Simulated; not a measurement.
# Phonon dispersion of CdF₂

CdF₂ (space group Fm3̄m, No. 225), with a = 5.307 Å. The plot shows phonons computed with LDA by density-functional perturbation theory on 4 × 4 × 4 wavevectors (a plane-wave cutoff of 420 eV and 8 × 8 × 8 k-points). The density of states is smoothed a little.

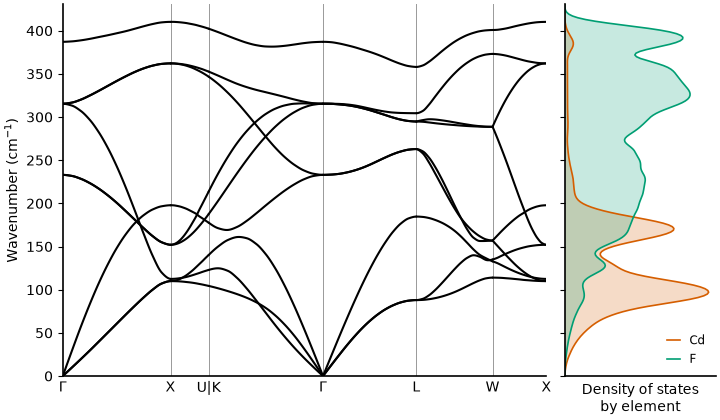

The top of the dispersion is 410 cm⁻¹, reached at X. In the lowest 30 % of the frequency range Cd has 83 % of the density of states, in the highest quarter F has 97 %. Along Γ–X, for example, the two lowest branches coincide: they are the transverse acoustic pair, which reaches 110 cm⁻¹ at X. The zero-point energy comes to 43 meV per atom. The LO–TO splitting is included. It puts the highest mode at Γ, approached from X, at 387 cm⁻¹; without it all modes there would lie at 315 cm⁻¹ or below.

Cost of the run (DFPT phonons, LDA, CdF2, 3 atoms, k-mesh 8×8×8, cutoff 420 eV, q-mesh 4×4×4): 4.4 min of wall time on 4 threads of Intel Xeon Platinum 8559C (Emerald Rapids), shared host.
